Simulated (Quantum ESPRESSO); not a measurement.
# CuF2: parallel and opposed starts

A self-consistent run ends on one state, which hangs on the start. Several orders of CuF2 are started in Quantum ESPRESSO and their energies compared.

Program: Quantum ESPRESSO 7.5. Level of theory: PBE with U = 6 eV on Cu d (ortho-atomic projectors); plane waves with GBRV 1.5 PBE potentials, no spin-orbit coupling. Results are calculated unless marked as measured.

## 1. The starting structure

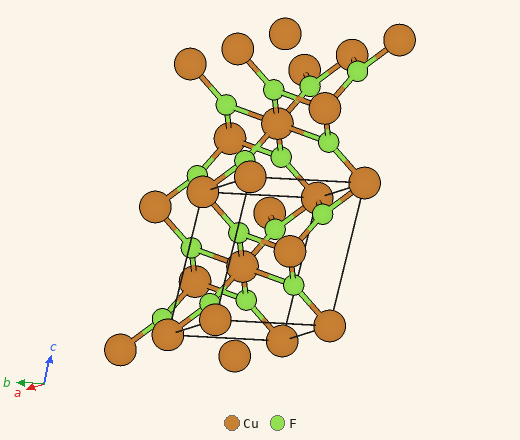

The starting structure, seen from a free direction (copper orange, fluorine green). 2×1×2 cells are drawn. Bonds to atoms that aren't drawn are left out. Some periodic images of atoms are drawn too.

The cell comes from the Crystallography Open Database.

## 2. Run 1 (ferro ++)

The signs are those of the starting moments on the seeded atoms, the atoms that are given a moment.

pw.in reads:

```
&CONTROL
  calculation = 'scf'
  prefix = 'pwscf'
  outdir = './tmp'
  pseudo_dir = './pseudo'
  disk_io = 'nowf'
/
&SYSTEM
  ibrav = 0
  celldm(1) = 8
  nat = 6
  ntyp = 2
  ecutwfc = 40
  ecutrho = 280
  nbnd = 45
  occupations = 'smearing'
  smearing = 'fd'
  degauss = 0.00146997
  nspin = 2
  starting_magnetization(1) = 0.0526
  starting_magnetization(2) = 0
/
&ELECTRONS
  conv_thr = 1.2d-08
  electron_maxstep = 150
  mixing_beta = 0.3
/
ATOMIC_SPECIES
Cu     63.5460 cu_pbe_v1.2.uspp.F.UPF
F      18.9984 f_pbe_v1.4.uspp.F.UPF
CELL_PARAMETERS alat
   0.7842363417197    0.0000000000000    0.0000000000000
   0.0000000000000    1.0724195757251    0.0000000000000
  -0.6583022279400    0.0000000000000    1.0768918614287
ATOMIC_POSITIONS crystal
Cu      0.0000000000    0.0000000000    0.0000000000
Cu      0.0000000000    0.5000000000    0.5000000000
F       0.2560000000    0.3000000000    0.3000000000
F       0.7440000000    0.8000000000    0.2000000000
F       0.7440000000    0.7000000000    0.7000000000
F       0.2560000000    0.2000000000    0.8000000000
K_POINTS automatic
8 6 6 0 0 0
HUBBARD {ortho-atomic}
U Cu-3d 6.0000
```

Launch:

```bash
$ OMP_NUM_THREADS=1 mpirun -n 4 pw.x -nk 4 -in pw.in > pw.out
```

The log of the run:

```text
Program PWSCF v.7.5 starts

     Message from routine setup:
     using ibrav=0 with symmetry is DISCOURAGED, use correct ibrav instead

     K-points division:     npool     =       4
     Subspace diagonalization in iterative solution of the eigenvalue problem:

     G-vector sticks info
     --------------------
     sticks:   dense  smooth     PW     G-vecs:    dense   smooth      PW
     Sum        1201     691    225                36723    15901    2969

     Using Slab Decomposition

     bravais-lattice index     =            0
     lattice parameter (alat)  =       8.0000  a.u.
     unit-cell volume          =     463.7178 (a.u.)^3
     number of atoms/cell      =            6
     number of atomic types    =            2
     number of electrons       =        66.00
     number of Kohn-Sham states=           45
     kinetic-energy cutoff     =      40.0000  Ry
     charge density cutoff     =     280.0000  Ry
     scf convergence threshold =      1.2E-08
     mixing beta               =       0.3000
     number of iterations used =            8  plain     mixing
     Exchange-correlation=  SLA  PW   PBX  PBC
                           (   1   4   3   4   0   0   0)
     Hubbard projectors: ortho-atomic
     Hubbard parameters of DFT+U (Dudarev formulation) in eV:
     U(Cu-3d) =  6.0000

     Internal variables: lda_plus_u =T, lda_plus_u_kind = 0

     Internal variables: orbital_resolved =F, hub_pot_fix =F, apply_U = F

     celldm(1)=   8.000000  celldm(2)=   0.000000  celldm(3)=   0.000000
     celldm(4)=   0.000000  celldm(5)=   0.000000  celldm(6)=   0.000000

     crystal axes: (cart. coord. in units of alat)
               a(1) = (   0.784236   0.000000   0.000000 )
               a(2) = (   0.000000   1.072420   0.000000 )
               a(3) = (  -0.658302   0.000000   1.076892 )

     reciprocal axes: (cart. coord. in units 2 pi/alat)
               b(1) = (  1.275126 -0.000000  0.779482 )
               b(2) = (  0.000000  0.932471 -0.000000 )
               b(3) = (  0.000000  0.000000  0.928598 )

     PseudoPot. # 1 for Cu read from file:
     cu_pbe_v1.2.uspp.F.UPF
     Pseudo is Ultrasoft + core correction, Zval = 19.0
     Generated by new atomic code, or converted to UPF format
     Using radial grid of  867 points,  6 beta functions with:
                l(1) =   0
                l(2) =   0
                l(3) =   1
                l(4) =   1
                l(5) =   2
                l(6) =   2
     Q(r) pseudized with  8 coefficients,  rinner =    1.150   1.150   1.150
                                                       1.150   1.150

     PseudoPot. # 2 for F  read from file:
     f_pbe_v1.4.uspp.F.UPF
     Pseudo is Ultrasoft, Zval =  7.0
     Generated by new atomic code, or converted to UPF format
     Using radial grid of  799 points,  4 beta functions with:
                l(1) =   0
                l(2) =   0
                l(3) =   1
                l(4) =   1
     Q(r) pseudized with  8 coefficients,  rinner =    0.950   0.950   0.950

     atomic species   valence    mass     pseudopotential
     Cu               19.00    63.54600     Cu( 1.00)
     F                 7.00    18.99840     F ( 1.00)

     Starting magnetic structure
     atomic species   magnetization
     Cu              0.053
     F               0.000

      4 Sym. Ops., with inversion, found ( 2 have fractional translation)

   Cartesian axes

     site n.     atom                  positions (alat units)
         1        Cu     tau(   1) = (   0.0000000   0.0000000   0.0000000  )
         2        Cu     tau(   2) = (  -0.3291511   0.5362098   0.5384459  )
         3        F      tau(   3) = (   0.0032738   0.3217259   0.3230676  )
         4        F      tau(   4) = (   0.4518114   0.8579357   0.2153784  )
         5        F      tau(   5) = (   0.1226603   0.7506937   0.7538243  )
         6        F      tau(   6) = (  -0.3258773   0.2144839   0.8615135  )

     number of k points=   104  Fermi-Dirac smearing, width (Ry)=  0.0015

     Number of k-points >= 100: set verbosity='high' to print them.

     Dense  grid:    36723 G-vectors     FFT dimensions: (  36,  48,  54)

     Smooth grid:    15901 G-vectors     FFT dimensions: (  25,  36,  48)

     Generating pointlists ...
     new r_m :   0.1858 (alat units)  1.4865 (a.u.) for type    1
     new r_m :   0.1858 (alat units)  1.4865 (a.u.) for type    2

     Initial potential from superposition of free atoms

     starting charge      64.0000, renormalised to      66.0000

     STARTING HUBBARD OCCUPATIONS:

     =================== HUBBARD OCCUPATIONS ===================
     ------------------------ ATOM    1 ------------------------
     Tr[ns(  1)] (up, down, total) =   5.00000  3.00000  8.00000
     Atomic magnetic moment for atom   1 =   2.00000
     [... lines left out ...]
     ------------------------ ATOM    2 ------------------------
     Tr[ns(  2)] (up, down, total) =   5.00000  3.00000  8.00000
     Atomic magnetic moment for atom   2 =   2.00000
     [... lines left out ...]
     Number of occupied Hubbard levels =   16.0000

     Atomic wfc used for Hubbard projectors are orthogonalized

     Starting wfcs are   42 randomized atomic wfcs +    3 random wfcs

     Self-consistent Calculation

     iteration #  1     ecut=    40.00 Ry     beta= 0.30
     Davidson diagonalization with overlap
     ethr =  1.00E-02,  avg # of iterations =  5.6

     =================== HUBBARD OCCUPATIONS ===================
     ------------------------ ATOM    1 ------------------------
     Tr[ns(  1)] (up, down, total) =   4.93064  4.08156  9.01220
     Atomic magnetic moment for atom   1 =   0.84908
     [... lines left out ...]
     ------------------------ ATOM    2 ------------------------
     Tr[ns(  2)] (up, down, total) =   4.93064  4.08156  9.01220
     Atomic magnetic moment for atom   2 =   0.84908
     [... lines left out ...]
     Number of occupied Hubbard levels =   18.0244

     Threshold (ethr) on eigenvalues was too large:
     Diagonalizing with lowered threshold

     Davidson diagonalization with overlap
     ethr =  9.45E-04,  avg # of iterations =  1.1

     total energy              =   -1001.72500697 Ry
     estimated scf accuracy    <       0.69910481 Ry

     total magnetization       =     2.00 Bohr mag/cell
     absolute magnetization    =     2.14 Bohr mag/cell

     iteration #  2     ecut=    40.00 Ry     beta= 0.30
     Davidson diagonalization with overlap
     ethr =  1.06E-03,  avg # of iterations =  2.0

     total energy              =   -1001.91526890 Ry
     estimated scf accuracy    <       0.07453922 Ry

     total magnetization       =     2.00 Bohr mag/cell
     absolute magnetization    =     2.06 Bohr mag/cell

     iteration #  3     ecut=    40.00 Ry     beta= 0.30
     Davidson diagonalization with overlap
     ethr =  1.13E-04,  avg # of iterations =  1.3

     total energy              =   -1001.92375596 Ry
     estimated scf accuracy    <       0.03791417 Ry

     total magnetization       =     2.00 Bohr mag/cell
     absolute magnetization    =     2.07 Bohr mag/cell

     [... further iterations left out ...]

     iteration # 14     ecut=    40.00 Ry     beta= 0.30
     Davidson diagonalization with overlap
     ethr =  1.18E-10,  avg # of iterations =  1.2

     total energy              =   -1001.92719779 Ry
     estimated scf accuracy    <       0.00000005 Ry

     total magnetization       =     2.00 Bohr mag/cell
     absolute magnetization    =     2.11 Bohr mag/cell

     iteration # 15     ecut=    40.00 Ry     beta= 0.30
     Davidson diagonalization with overlap
     ethr =  7.68E-11,  avg # of iterations =  2.3

     total energy              =   -1001.92719791 Ry
     estimated scf accuracy    <       0.00000005 Ry

     total magnetization       =     2.00 Bohr mag/cell
     absolute magnetization    =     2.11 Bohr mag/cell

     iteration # 16     ecut=    40.00 Ry     beta= 0.30
     Davidson diagonalization with overlap
     ethr =  7.68E-11,  avg # of iterations =  2.0

     total energy              =   -1001.92719787 Ry
     estimated scf accuracy    <       0.00000002 Ry

     total magnetization       =     2.00 Bohr mag/cell
     absolute magnetization    =     2.11 Bohr mag/cell

     iteration # 17     ecut=    40.00 Ry     beta= 0.30
     Davidson diagonalization with overlap
     ethr =  2.36E-11,  avg # of iterations =  2.0

     Magnetic moment per site  (integrated on atomic sphere of radius R)
     atom   1 (R=0.186)  charge= 16.2545  magn=  0.8259
     atom   2 (R=0.186)  charge= 16.2545  magn=  0.8259
     atom   3 (R=0.186)  charge=  6.3429  magn=  0.0780
     atom   4 (R=0.186)  charge=  6.3429  magn=  0.0780
     atom   5 (R=0.186)  charge=  6.3429  magn=  0.0780
     atom   6 (R=0.186)  charge=  6.3429  magn=  0.0780

     End of self-consistent calculation

     =================== HUBBARD OCCUPATIONS ===================
     ------------------------ ATOM    1 ------------------------
     Tr[ns(  1)] (up, down, total) =   4.96960  4.13915  9.10875
     Atomic magnetic moment for atom   1 =   0.83045
     [... lines left out ...]
     ------------------------ ATOM    2 ------------------------
     Tr[ns(  2)] (up, down, total) =   4.96960  4.13915  9.10875
     Atomic magnetic moment for atom   2 =   0.83045
     [... lines left out ...]
     Number of occupied Hubbard levels =   18.2175

     Number of k-points >= 100: set verbosity='high' to print the bands.

     the Fermi energy is     6.6885 ev

!    total energy              =   -1001.92719798 Ry
     estimated scf accuracy    <          1.4E-09 Ry
     smearing contrib. (-TS)   =       0.00000000 Ry
     internal energy E=F+TS    =   -1001.92719798 Ry

     The total energy is F=E-TS. E is the sum of the following terms:
     one-electron contribution =    -791.55064877 Ry
     hartree contribution      =     426.20311990 Ry
     xc contribution           =    -115.06580194 Ry
     ewald contribution        =    -521.60838012 Ry
     Hubbard energy            =       0.09451295 Ry

     total magnetization       =     2.00 Bohr mag/cell
     absolute magnetization    =     2.11 Bohr mag/cell

     convergence has been achieved in  17 iterations

=------------------------------------------------------------------------------=
   JOB DONE.
=------------------------------------------------------------------------------=
```

Run time: 4.3 min. Hardware: 4 MPI ranks of Arm Neoverse N1, shared host; peak memory 0.74 GiB; 17 min of CPU time.

Spin moment in the atom's sphere by atom:

| atom | spin moment in the atom's sphere (μB) |
| --- | --- |
| Cu1 | 0.826 |
| Cu2 | 0.826 |
| F3 | 0.078 |
| F4 | 0.078 |
| F5 | 0.078 |
| F6 | 0.078 |

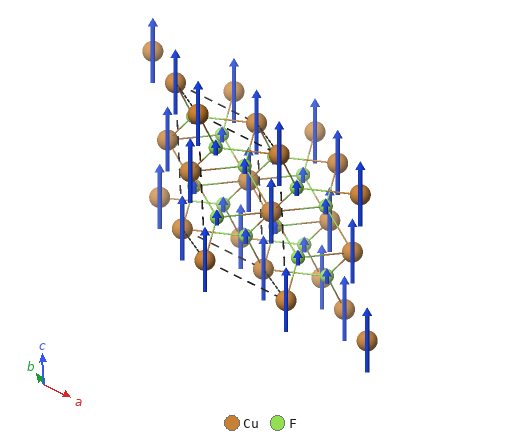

Spin moment in the atom's sphere as arrows, the longest 0.826 μB. Up and down stand for the sign. Arrows give size and sign along the axis of quantisation, drawn up and down the page. Each arrow also spans its atom, so small moments look longer than they are. Bonds to atoms that aren't drawn are left out. 2×2×1 cells are drawn. Some periodic images of atoms are drawn too.

Numbers from this step:

| Property | Result |
| --- | --- |
| smearing term TS | 0 eV |
| magnetization | 2 μB |
| absolute magnetization | 2.111 μB |
| final state | ferromagnetic |

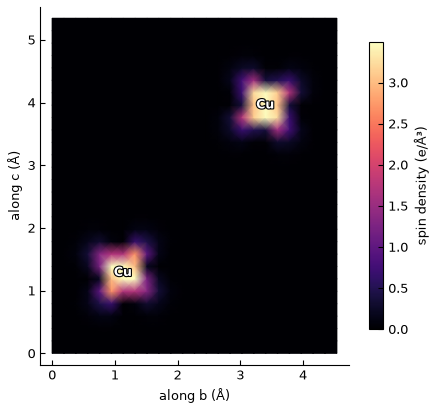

Spin density in the bc plane at fractional x = 0.000, with atoms of Cu within 0.2 Å of it. The map starts off the cell's origin, so that atoms lie inside it.

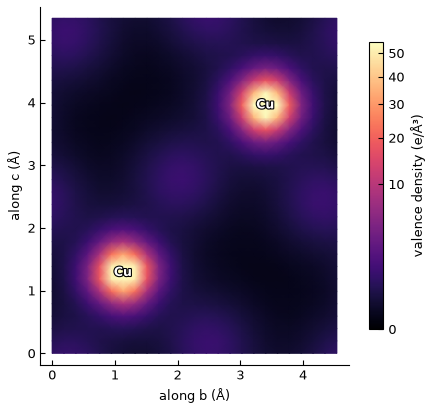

Valence density in the bc plane at fractional x = 0.000, with atoms of Cu within 0.2 Å of it. It is the smooth field of the valence electrons, not physical close to the nuclei. The map starts off the cell's origin, so that atoms lie inside it. The colour scale is stretched toward low values.

(Continued in part 2 of 3.)

[Logs and program files are shortened in this print: banners, set-up blocks, solver, clock and traceback lines can be left out without a mark of their own.]

[Logs are printed without paths, hosts, clocks, repeated set-up lines and the standing remarks that a program may print on its own settings, such as how far it seeks lower states.]

[Hosts, paths, dates, database ids (printed as entryN), source tags and the programs' standing remarks are cut or masked in the printed files.]

[Where a cell is said to come from a database of computed structures, the database is the Materials Project.]
